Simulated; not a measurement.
# CO2 (I-42d): cell relaxations under several functionals

A script is to give cell relaxations under several functionals; the system is CO2 (I-42d).

Computed with the Python package of the program. The levels of theory stand in the script.

### 1 The system

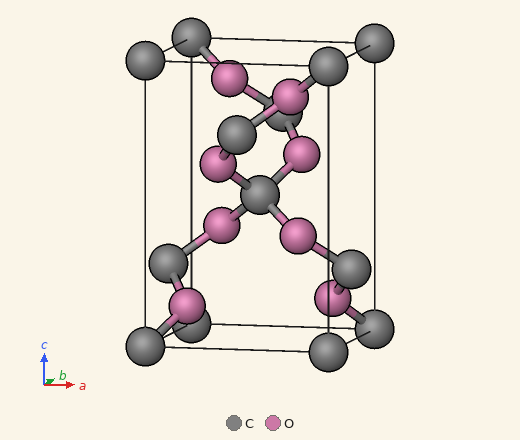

The structure that the script starts from, seen slightly off an axis (carbon grey, oxygen pink). The cell is the conventional one. Atoms on cell faces are repeated.

No structure file is read: the coordinates are typed or built in the script.

### 2 Script

Contents of co2.py:

```python
# -*- coding: utf-8 -*-
"""How the lattice of CO2 depends on the functional."""

import warnings

import dft as az
import numpy as np

params = {
    "cutoff_ev": 550,
    "smearing": "fixed",
}

def edges_and_angles(cell):
    cell = np.asarray(cell)
    a, b, c = np.linalg.norm(cell, axis=1)
    cosines = cell[1] @ cell[2] / (b * c), cell[0] @ cell[2] / (a * c), cell[0] @ cell[1] / (a * b)
    return (a, b, c, *np.degrees(np.arccos(cosines)))


def main():
    warnings.simplefilter("ignore", az.DeckWarning)

    crystal = (
        az.Lattice.of((-1.974727, 1.974727, 3.014058), (1.974727, -1.974727, 3.014058), (1.974727, 1.974727, -3.014058))
        .atom("C", (0.75, 0.25, 0.5))
        .atom("C", (0.0, 0.0, 0.0))
        .atom("O", (0.709798, 0.125, 0.084798))
        .atom("O", (0.040202, 0.625, 0.915202))
        .atom("O", (0.375, 0.290202, 0.415202))
        .atom("O", (0.875, 0.959798, 0.584798))
    )

    job = crystal.calculation()
    job = job.basis(params["cutoff_ev"])
    job = job.occupations(params["smearing"])
    job = job.kpoints(8)
    job = job.relax(cell=True)

    levels = [("pbesol", "none"), ("blyp", "d3bj"), ("lda", "none")]
    print("level            a       b       c    alpha   beta  gamma  V/atom  steps")
    for name, dispersion in levels:
        seen = []
        run = job.functional(name, dispersion=dispersion).session().plan()
        done = run.execute(on_event=lambda e: seen.append(e) if e["event"] == "relax_step" else None)
        cell = done.lattice.cell_ang
        label = name if dispersion == "none" else f"{name}+{dispersion}"
        print("{:13s} {:7.4f} {:7.4f} {:7.4f} {:6.2f} {:6.2f} {:6.2f}".format(label, *edges_and_angles(cell)), f"{abs(np.linalg.det(cell)) / len(done.lattice.sites):7.3f} {len(seen):5d}")


if __name__ == "__main__":
    main()
```

### 3 The input behind the calls

The engine receives this input (first run):

```yaml
crystal:
  lattice:
    - [-1.974727, 1.974727, 3.014058]
    - [1.974727, -1.974727, 3.014058]
    - [1.974727, 1.974727, -3.014058]
  atoms:
    - { symbol: C, position: [0.75, 0.25, 0.5] }
    - { symbol: C, position: [0.0, 0.0, 0.0] }
    - { symbol: O, position: [0.709798, 0.125, 0.084798] }
    - { symbol: O, position: [0.040202, 0.625, 0.915202] }
    - { symbol: O, position: [0.375, 0.290202, 0.415202] }
    - { symbol: O, position: [0.875, 0.959798, 0.584798] }
basis:
  ecutwfc: 550.0
kpoints:
  mp_grid:
    grid: [8, 8, 8]
hamiltonian:
  xc: pbesol
  dispersion: none
scf:
  occupations:
    method: fixed
relax:
  cell: {}
```

### 4 Launch

The run is started by

```sh
python co2.py
```

Log:

```text
level            a       b       c    alpha   beta  gamma  V/atom  steps
pbesol         4.0598  4.0598  4.0598 122.32 122.32  86.03   7.589     5
blyp+d3bj      4.1024  4.1024  4.1024 122.46 122.46  85.79   7.811     6
lda            4.0208  4.0208  4.0208 122.49 122.49  85.74   7.350     6
```

Run time: 2 min. Hardware: 1 thread of Arm Neoverse V1, shared host; peak memory 0.49 GiB.

### 5 What changed from run to run

The engine's inputs for the other runs:

Run 2, against run 1:

```diff
@@ -19,2 +19,2 @@
-  xc: pbesol
-  dispersion: none
+  xc: blyp
+  dispersion: d3bj
```

Run 3, against run 1:

```diff
@@ -19 +19 @@
-  xc: pbesol
+  xc: lda
```

### 6 The engine's runs

The 3 runs, in the order started:

| run | functional | dispersion | energy (eV/atom) | final volume (Å³/atom) | pressure (GPa) | gap on the mesh (eV) | SCF cycles in all | CPU time (s) |
| --- | --- | --- | --- | --- | --- | --- | --- | --- |
| 1 | pbesol | none | -455.4532 | 7.59 | 0.01 | 7.65 | 26 | 37 |
| 2 | blyp | d3bj | -462.7768 | 7.81 | 0.00 | 7.77 | 27 | 42 |
| 3 | lda | none | -450.5230 | 7.35 | 0.01 | 7.60 | 30 | 43 |

Totals under unlike functionals or potentials can't be compared directly.

### 7 The relaxation of run 1, step by step

Step by step:

```
step  E - E(step 1) (eV/cell)  largest force component (eV/Å)  pressure (GPa)  volume (Å³)
   1                   0.0000                          0.2133           -6.57        47.01
   2                  -0.0250                          0.1090           -2.46        45.97
   3                  -0.0287                          0.0154            0.01        45.50
   4                  -0.0287                          0.0051            0.00        45.53
   5                  -0.0282                          0.0048            0.01        45.53
```

Step 1 is the start. Step 5 repeats the geometry before it on a plane-wave basis chosen anew for that cell, so its energy need not be comparable with the rows above.

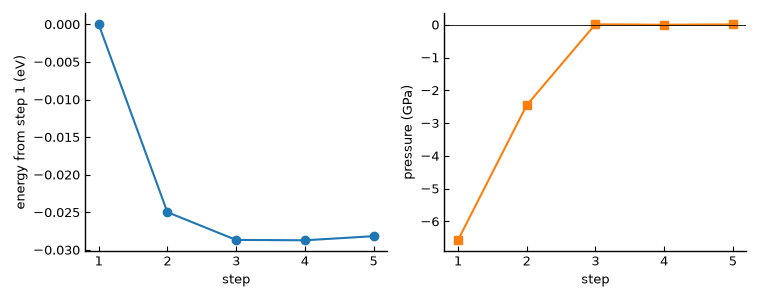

Energy and pressure along the relaxation.

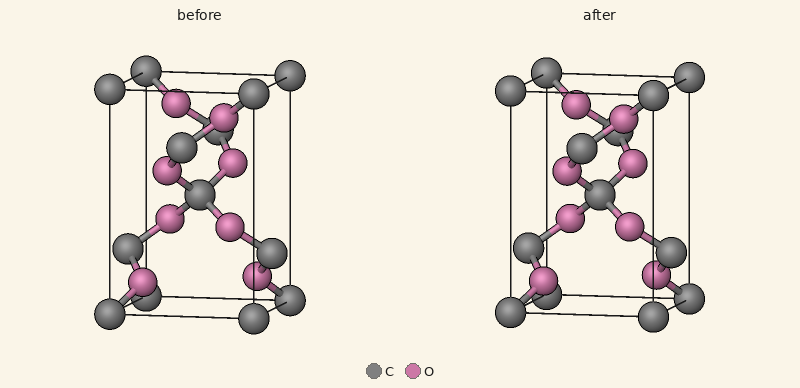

Before and after, at one scale. The change is too small to see at this scale.

Lengths and angles in the start's conventional setting:

|  | before | after | change |
| --- | --- | --- | --- |
| a (Å) | 3.949 | 3.917 | -0.8 % |
| b (Å) | 3.949 | 3.917 | -0.8 % |
| c (Å) | 6.028 | 5.937 | -1.5 % |
| volume (Å³/atom) | 7.84 | 7.59 | -3.1 % |
| shortest distance (Å) | 1.403 | 1.393 | -0.7 % |
| space group (0.01 Å) | I-42d | I-42d | same |

The run keeps the 8 symmetry operations of the start, so it could not have lowered the symmetry.

### 8 Path of the relaxation of run 3

Relaxation path:

| step | energy from step 1 (eV/cell) | largest force component (eV/Å) | pressure (GPa) | volume (Å³) |
| --- | --- | --- | --- | --- |
| 1 | 0.0000 | 0.5487 | -14.00 | 47.01 |
| 2 | -0.1029 | 0.2823 | -5.38 | 44.89 |
| 3 | -0.1169 | 0.0382 | 0.22 | 43.94 |
| 4 | -0.1173 | 0.0200 | -0.05 | 44.06 |
| 5 | -0.1173 | 0.0004 | 0.00 | 44.10 |
| 6 | -0.1166 | 0.0001 | 0.01 | 44.10 |

Step 1 is the start. Step 6 repeats the geometry before it on a plane-wave basis chosen anew for that cell, so its energy need not be comparable with the rows above.

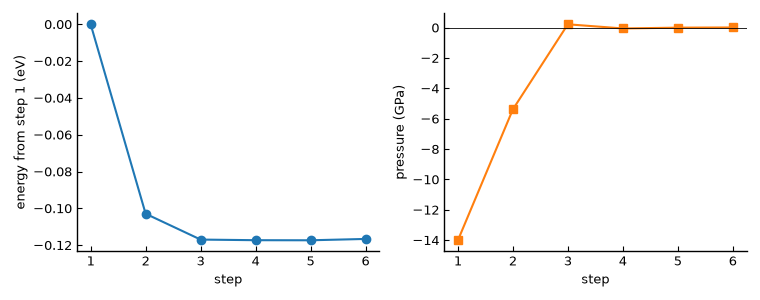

Energy and pressure along the relaxation.

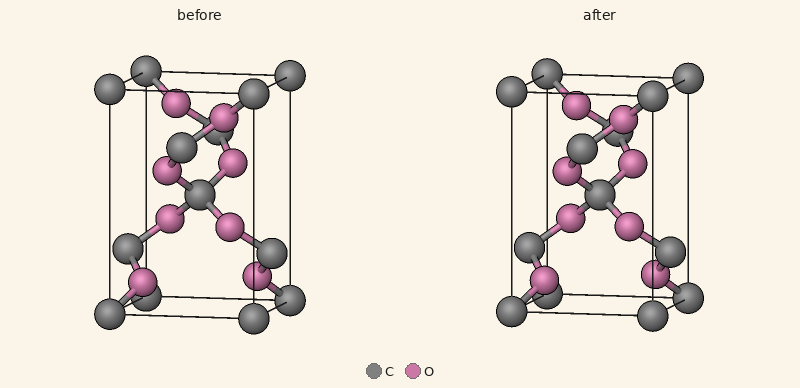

Before and after, at one scale.

Lengths and angles in the start's conventional setting:

|  | before | after | change |
| --- | --- | --- | --- |
| a (Å) | 3.949 | 3.869 | -2.0 % |
| b (Å) | 3.949 | 3.869 | -2.0 % |
| c (Å) | 6.028 | 5.894 | -2.2 % |
| volume (Å³/atom) | 7.84 | 7.35 | -6.2 % |
| shortest distance (Å) | 1.403 | 1.381 | -1.6 % |
| space group (0.01 Å) | I-42d | I-42d | same |

Forces and stress were held to the start's 8 operations: a distortion of lower symmetry was not tested.

### 9 Summary of results

| quantity | value |
| --- | --- |
| runs compared | 3 |
| relaxed volume | 7.35 (lda) to 7.81 Å³/atom (blyp d3bj) |
| gap on the mesh | 7.60 (lda) to 7.77 eV (blyp) |

What this shows: From smallest to largest: LDA (7.35 Å³ an atom, -6.2 % against the start), PBEsol (7.59 Å³ an atom, -3.1 % against the start) and BLYP+D3BJ (7.81 Å³ an atom, -0.3 % against the start). The spread is 6.3 % in volume. In run 1, the volume shrank by 3.1 % over 3 moves, and the space group stayed I-42d. In run 3, over 4 moves the cell shrank by 6.2 % in volume, and the space group stayed I-42d. Edges and angles that the script prints are those of the cell as typed, here a primitive one. This cell is a computed structure, which may not be the phase found in nature.
